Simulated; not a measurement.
# Hf3ZrTe8: further runs on a relaxed guess

Aim: for this structure of Hf3ZrTe8, see whether it has a gap, which orbitals make up the states near it and how charge is shared, tighten the relaxation and test it by its phonons.

Program: an electronic-structure code. Level of theory: DFT PBE, scalar-relativistic, plane waves, PAW. These are calculated values, not measurements.

## Step 1: Starting point

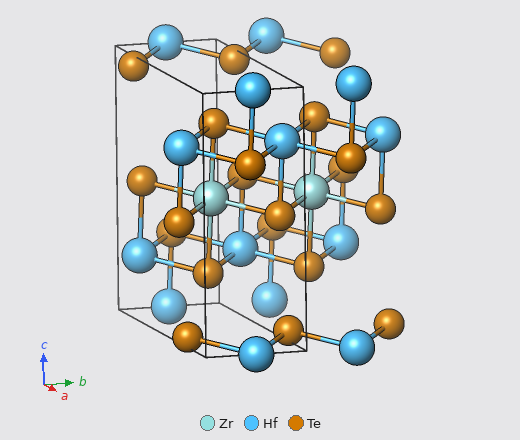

Start, viewed slightly off an axis; zirconium light teal, hafnium blue, tellurium orange. 1×2×1 cells are drawn. Atoms on the faces are drawn again on the opposite ones.

Coordinates:

```
CELL_PARAMETERS angstrom
9.94396 0.00000 0.05402
0.00000 3.96916 0.00000
-0.42906 0.00000 9.94190
ATOMIC_POSITIONS crystal
Zr 0.50000 0.50000 0.50000
Hf 0.74944 0.00000 0.74925
Hf 0.00000 0.50000 0.00000
Hf 0.25056 0.00000 0.25075
Te 0.79286 0.00000 0.03981
Te 0.04276 0.50000 0.28980
Te 0.29019 0.00000 0.54010
Te 0.54304 0.50000 0.79170
Te 0.45696 0.50000 0.20830
Te 0.70981 0.00000 0.45990
Te 0.95724 0.50000 0.71020
Te 0.20714 0.00000 0.96019
```

The cell was relaxed beforehand at this level, from a generated guess; it needn't be the stable form of this composition. At a tolerance of 0.05 Å it has space group P2/m (No. 10); it has 32.71 Å³/atom, an uncorrected energy of -0.84 eV/atom over the elements.

## Step 2: Static run: bands, density of states and charges

input.yaml reads:

```yaml
crystal:
  lattice:
    - [9.943957525, 0.0, 0.0540206635]
    - [0.0, 3.9691635186, 0.0]
    - [-0.429059916, 0.0, 9.9419002111]
  atoms:
    - { symbol: Zr, position: [0.5, 0.5, 0.5] }
    - { symbol: Hf, position: [0.7494412074, 0.0, 0.7492480855] }
    - { symbol: Hf, position: [0.0, 0.5, 0.0] }
    - { symbol: Hf, position: [0.2505587926, 0.0, 0.2507519145] }
    - { symbol: Te, position: [0.7928633721, 0.0, 0.0398062256] }
    - { symbol: Te, position: [0.0427564221, 0.5, 0.2898016256] }
    - { symbol: Te, position: [0.2901859387, 0.0, 0.54010446] }
    - { symbol: Te, position: [0.5430363074, 0.5, 0.7916956765] }
    - { symbol: Te, position: [0.4569636926, 0.5, 0.2083043235] }
    - { symbol: Te, position: [0.7098140613, 0.0, 0.45989554] }
    - { symbol: Te, position: [0.9572435779, 0.5, 0.7101983744] }
    - { symbol: Te, position: [0.2071366279, 0.0, 0.9601937744] }
basis:
  ecutwfc: 420
kpoints:
  mp_grid: { grid: [4, 10, 4] }
  band_path:
    path:
      - [0.0, 0.0, 0.0]
      - [0.0, 0.5, 0.0]
      - [0.0, 0.5, 0.5]
      - [0.0, 0.0, 0.5]
      - [0.0, 0.0, 0.0]
      - [-0.5, 0.0, 0.5]
      - [-0.5, 0.5, 0.5]
      - [0.0, 0.5, 0.0]
      - [-0.5, 0.5, 0.0]
      - [-0.5, 0.0, 0.0]
      - [0.0, 0.0, 0.0]
    npoints: 10
hamiltonian:
  xc: pbe
scf:
  occupations: { method: gaussian, width: 0.1 }
  n_extra_bands: 30
output:
  forces: true
  stress: true
  eigenvalues: true
  populations: true
  dos: { projected: true, de: 0.02, nscf_kmesh: { grid: [5, 12, 5] } }
  bader: false
  write_density: true
  write_potential: true
  elf: true
  volumetric_format: npy
```

The run is started by

```bash
$ dft run input.yaml --threads 4 --pin off --max-ram 8192MiB --backend cpu --events-out ev --progress --plain --runs-dir out
```

Log:

```text
Warning: RAYON_NUM_THREADS=4 ignored (pool sized by the plan → 4); use --threads N
scf.n_extra_bands = 30 over 109 filled bands (N_el = 218.0): the run solves 139 bands
Engine: dft, x86_64-unknown-linux-gnu
Pseudopotentials: kind: paw
Pseudopotential: Zr, paw, valence charge 12, recommended cutoff 420 eV (normal), Zr.paw
Pseudopotential: Hf, paw, valence charge 26, recommended cutoff 420 eV (normal), Hf.paw
Pseudopotential: Te, paw, valence charge 16, recommended cutoff 420 eV (normal), Te.paw
Functional definition: PBE
  parameter kappa = 0.804
  parameter beta = 0.06672455060314922
  exchange = pbe_x(kappa = kappa, mu = beta*pi^2/3)
  correlation = pbe_c(beta = beta)
Crystal: 12 atoms, lattice volume = 392.491 Å³
Basis set: ecut = 420 eV, 7677 PW (Γ), exchange–correlation on 144×54×144 points (8 copies of the dense FFT grid, shifted against one another)
Bands: 139, of which v1, the nominal top of the filled ones, is band 109 counted from 1 (108 counted from 0)
Symmetry: 4 space group operations
Space group: P2/m (ITA 10), of the structure as read, at distance tolerance 7.3e-5 Å
k-points: 60 of 160
Non-local potential: Zr, projectors of the file, l = 0: 3, l = 1: 2, l = 2: 2, l = 3: 2
Non-local potential: Hf, projectors of the file, l = 0: 3, l = 1: 2, l = 2: 2, l = 3: 3
Non-local potential: Te, projectors of the file, l = 0: 2, l = 1: 2, l = 2: 2, l = 3: 2
PAW form: soft (Blöchl's): semilocal exchange-correlation on the pseudo side does not see the compensation charge
PAW one-centre angular grid: Zr, 590 points (default); XC on 64 Gauss nodes
PAW one-centre angular grid: Hf, 590 points (default); XC on 64 Gauss nodes
PAW one-centre angular grid: Te, 590 points (default); XC on 64 Gauss nodes
Initial density: superposition of atomic densities (neutral atoms: chi_scale 0, normalization atom), corrected by the library's trained network
Initial wavefunctions: pseudopotential atomic-orbital guess
Functional: x = pbe(κ = 0.804, μ = 0.2195149727645171), c = pbe(β = 0.06672455060314922)
SCF iter   1: F=—  HF=-107197.705354 eV  |F-HF|=—  |Δ(HF+E_count)|=         —  Δρ=1.35e-3  dr2=1.21e-2  ethr=1.77e-3  ⟨swp⟩=5.9  Hψ=29907  notcnv=0  defer=172
preconditioner: auto → LDOS  [metal: Δε(μ)=0.011 eV  Ē_g=11.416 eV  σ=0.100 eV  W_gap=0.06  n_scr=102 (ndim 8)  ℏωp=19.3 eV  f_vac=0.104  D(μ)=2.55/eV (n_scr^D=8)  β→1.0]
SCF iter   2: F=—  HF=-107197.709737 eV  |F-HF|=—  |Δ(HF+E_count)|=   4.38e-3  Δρ=7.73e-4  dr2=1.45e-2  ethr=5.56e-6  ⟨swp⟩=2.1  Hψ=16096  notcnv=0  defer=311
SCF iter   3: F=—  HF=-107197.708139 eV  |F-HF|=—  |Δ(HF+E_count)|=   1.60e-3  Δρ=4.14e-4  dr2=3.26e-3  ethr=5.56e-6  ⟨swp⟩=2.0  Hψ=12586  notcnv=0  defer=311
SCF iter   4: F=—  HF=-107197.707608 eV  |F-HF|=—  |Δ(HF+E_count)|=   5.31e-4  Δρ=9.62e-5  dr2=1.53e-4  ethr=1.49e-6  ⟨swp⟩=2.0  Hψ=8400  notcnv=0  defer=311
SCF iter   5: F=—  HF=-107197.707587 eV  |F-HF|=—  |Δ(HF+E_count)|=   2.08e-5  Δρ=2.62e-5  dr2=5.44e-6  ethr=7.03e-8  ⟨swp⟩=3.0  Hψ=14058  notcnv=0  defer=311
SCF iter   6: F=—  HF=-107197.707835 eV  |F-HF|=—  |Δ(HF+E_count)|=   2.48e-4  Δρ=8.03e-6  dr2=4.47e-7  ethr=2.49e-9  ⟨swp⟩=2.1  Hψ=13633  notcnv=0  defer=312
SCF iter   7: F=-107197.707835 eV  HF=-107197.707835 eV  |F-HF|=2.81e-8  |Δ(HF+E_count)|=   1.06e-7  Δρ=3.24e-6  dr2=5.47e-8  ethr=4.59e-11  ⟨swp⟩=15.9  Hψ=63807  notcnv=0
SCF 1 converged in 7 iterations: F = -107197.707835 eV  dr2 = 5.47e-8
NSCF: frozen V_eff on 101 k-points
NSCF: frozen V_eff on 91 k-points
SCF converged after 7 iterations
Free energy (F): -107197.707835 eV
Harris-Foulkes:  -107197.707835 eV  (|F-HF|=2.81e-8)
Internal energy: -107197.695163 eV  (E = F + TS)
E sigma→0 (E₀):  -107197.701499 eV
Entropy (-TS):   -0.012672 eV (-1.056 meV/atom)
Fermi energy:    9.695940 eV
--- Per-component energies (eV) ---
  E_band       = -2838.996957
  E_kinetic    = 3034.193297
  E_local      = -36825.446639  (includes V_loc(G=0)·N_el)
  E_nonlocal   = -6134.542803
  E_hartree    = 18874.549975
  E_xc         = -2052.002024
  E_vxc        = -1817.276435  (∫ρ·V_xc dr)
  E_paw        = -61033.459398  (= ΣΔE_a)
  E_vpaw       = 1154.944753  (= ΣTr[D̂ρ^β])
  E_aug_tail   = -0.001513  (compensation charges beyond the density's cutoff)
  E_ewald      = -23060.986059
  E_smearing   = -0.012672  (= −TS)
  E_closure    = -0.000000  (closes the sum)
  Σ components = -107197.707835   (vs F -107197.707835, Δ=0.00e0)
--- Forces (eV/Å), atoms counted from 1 ---
  atom   1  Zr     0.00000000     0.00000000    -0.00000000
  atom   2  Hf    -0.00107574    -0.00000000     0.00043127
  atom   3  Hf     0.00000000     0.00000000    -0.00000000
  atom   4  Hf     0.00107574     0.00000000    -0.00043127
  atom   5  Te    -0.00310392    -0.00000000     0.00420947
  atom   6  Te    -0.00295311    -0.00000000     0.00502224
  atom   7  Te     0.00044745    -0.00000000     0.00372454
  atom   8  Te    -0.00345903     0.00000000     0.00165296
  atom   9  Te     0.00345903     0.00000000    -0.00165296
  atom  10  Te    -0.00044745     0.00000000    -0.00372454
  atom  11  Te     0.00295311     0.00000000    -0.00502224
  atom  12  Te     0.00310392     0.00000000    -0.00420947
  max |Σ_I F_I| component: 8.67e-19 eV/Å
--- Stress (GPa, compression-positive) ---
        0.035403       0.000000      -0.003805
        0.000000       0.016500       0.000000
       -0.003805       0.000000       0.024342
  P = ⅓ Tr σ = 0.0254 GPa (0.254 kbar)
--- Band table (eV; the first three rows and the last of 60) ---
  k-point 0: bands = ["-53.2360", "-53.2243", "-53.2243", "-40.0335", "-26.6510", "-26.6505", "-26.6496", "-26.6495", "-26.6492", "-26.6482", "-26.6478", "-26.6476", "-26.6474", "-26.6469", "-26.6466", "-26.6459", "-26.6459", "-26.6450", "-26.6445", "-26.6427", "-26.6318", "-26.6315", "-26.6312", "-26.6310", "-26.6308", "-26.6307", "-26.6304", "-26.6302", "-26.6301", "-26.6299", "-26.6298", "-26.6292", "-26.6292", "-26.6290", "-26.6281", "-26.6274", "-26.6208", "-26.6200", "-26.6192", "-26.6191", "-26.6187", "-26.6187", "-26.6176", "-26.6169", "-21.8919", "-21.8601", "-21.8468", "-21.8425", "-21.8356", "-21.8334", "-21.8334", "-21.8189", "-21.8155", "-18.0621", "-18.0240", "-18.0154", "-3.2279", "-3.2158", "-3.2153", "-3.2148", "-3.2036", "-3.2028", "-3.2020", "-3.1999", "-3.1961", "-3.1950", "-3.1926", "-3.1887", "-3.1879", "-3.1853", "-3.1843", "-3.1841", "-3.1840", "-3.1840", "-3.1823", "-3.1776", "-3.1774", "-2.2454", "-1.5539", "-1.4614", "-1.1407", "-1.1230", "-1.0647", "-0.9185", "-0.7569", "4.7835", "4.9179", "6.0116", "6.1508", "6.2374", "6.3031", "6.3171", "7.1188", "7.2695", "7.2877", "7.4240", "7.5966", "7.6392", "7.6639", "7.7299", "7.7420", "8.3005", "8.3568", "8.5802", "8.8762", "8.9194", "9.3606", "9.7721", "10.0599", "10.0748", "10.1027", "10.1522", "10.4475", "10.5629", "10.5669", "11.5913", "11.8108", "11.8562", "12.0330", "12.0741", "12.1963", "12.7229", "12.9893", "13.0410", "13.2414", "13.5669", "13.5892", "13.6422", "13.8820", "14.1445", "14.2178", "14.4063", "14.6669", "14.8970", "15.4642", "15.5166", "15.5949", "16.6012", "16.7276"]
[... 3 lines left out ...]
--- Löwdin populations: 12 sites ---
  site symbol       q [e]
     0     Zr     11.5257
     1     Hf     25.5690
     2     Hf     25.5593
     3     Hf     25.5690
     4     Te     16.1385
     5     Te     16.1366
     6     Te     16.1524
     7     Te     16.1465
     8     Te     16.1465
     9     Te     16.1524
    10     Te     16.1366
    11     Te     16.1385
  spilling = 0.002886 (of n_electrons = 218.000000)
```

Wall time 5.2 min (4 threads of Intel Xeon at 2.50GHz (Skylake/Cascade Lake), shared host); peak memory 4 GiB.

Per atom:

```csv
atom,Löwdin electrons
Zr1,11.53
Hf2,25.57
Hf3,25.56
Hf4,25.57
Te5,16.14
Te6,16.14
Te7,16.15
Te8,16.15
Te9,16.15
Te10,16.15
Te11,16.14
Te12,16.14
```

The Löwdin counts miss 0.63 of the 218 electrons, which the atomic orbitals do not span, so they are no charges.

From bands.tsv, the levels nearest the Fermi level at the path's corners, in eV from the Fermi level:

```
point  band 106  band 107  band 108  band 109  band 110  band 111  band 112  band 113
    Γ     -0.78     -0.34      0.08      0.36      0.38      0.41      0.46      0.75
    Z     -1.34     -1.34     -0.94     -0.92     -0.13     -0.11      1.26      1.43
    D     -1.84     -1.82     -1.79     -1.76      0.65      0.67      0.82      0.85
    B     -0.84     -0.84     -0.22     -0.21      0.12      0.21      0.75      0.85
    Γ     -0.78     -0.34      0.08      0.36      0.38      0.41      0.46      0.75
    A     -0.80     -0.80     -0.14      0.26      0.29      0.34      0.43      0.85
    E     -1.81     -1.76     -1.15     -1.13      0.06      0.10      1.24      1.34
    Z     -1.34     -1.34     -0.94     -0.92     -0.13     -0.11      1.26      1.43
   C2     -1.60     -1.58     -1.56     -1.52      0.49      0.53      0.67      0.68
   Y2     -0.91     -0.90     -0.32     -0.32     -0.04      0.05      0.77      0.87
    Γ     -0.78     -0.34      0.08      0.36      0.38      0.41      0.46      0.75
```

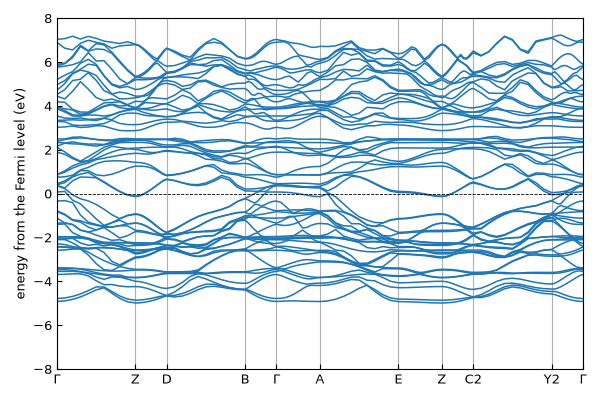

Bands along the path. Deeper bands lie below the window drawn.

Counts of states by energy window (eV from the Fermi level), total and by projection:

| from | to | total | Zr 4d | Hf 5d | Te 5p |
| --- | --- | --- | --- | --- | --- |
| -5 | -4 | 5.71 | 0.19 | 0.72 | 3.56 |
| -4 | -3 | 10.18 | 0.45 | 1.33 | 7.55 |
| -3 | -2 | 16.44 | 1.25 | 3.53 | 10.96 |
| -2 | -1 | 12.08 | 0.57 | 1.61 | 9.35 |
| -1 | 0 | 3.54 | 0.23 | 0.51 | 2.68 |
| 0 | 1 | 6.21 | 1.55 | 3.07 | 1.24 |
| 1 | 2 | 8.35 | 1.88 | 4.06 | 2.03 |
| 2 | 3 | 10.02 | 1.46 | 6.42 | 1.32 |
| 3 | 4 | 11.45 | 1.45 | 3.84 | 3.66 |
| 4 | 5 | 7.53 | 0.28 | 1.84 | 1.90 |
| 5 | 6 | 9.09 | 0.14 | 0.82 | 1.42 |

Below -5 eV lie 170 or so more states.

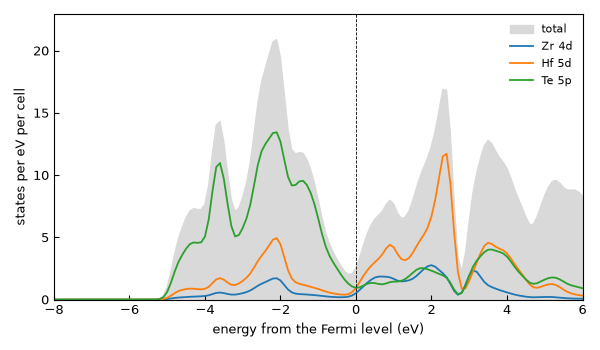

Total and projected density of states, smoothed over about 0.40 eV.

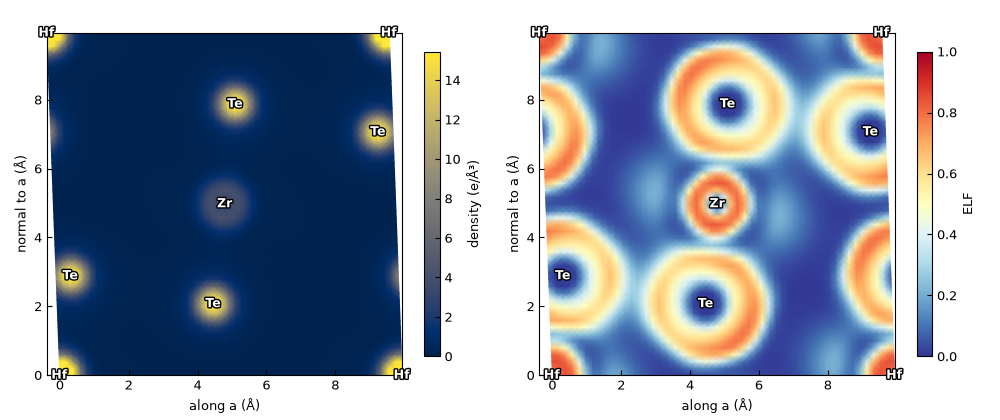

Density (left) and ELF (right) in a lattice plane of the grid's cell (edges 9.94 and 9.95 Å, at 0.500 of the third edge), which holds Zr and Hf and Te. Only atoms in the plane are labelled; the density scale stops at 15.45 e/Å³. Both are smooth fields of the valence electrons: close to the nuclei they are not physical.

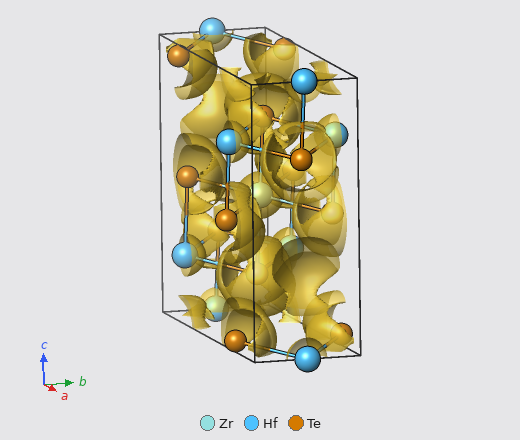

Surface of ELF = 0.66, drawn in one cell.

Outside the cores ELF peaks at 0.80 beside Te, off the lines to its neighbours, 1.4 Å from Te; 0.72 on the Te–Hf line, 1.3 Å from Te; 0.68 on the Te–Zr line, 1.3 Å from Te.

(Part 1 of 3 ends here.)
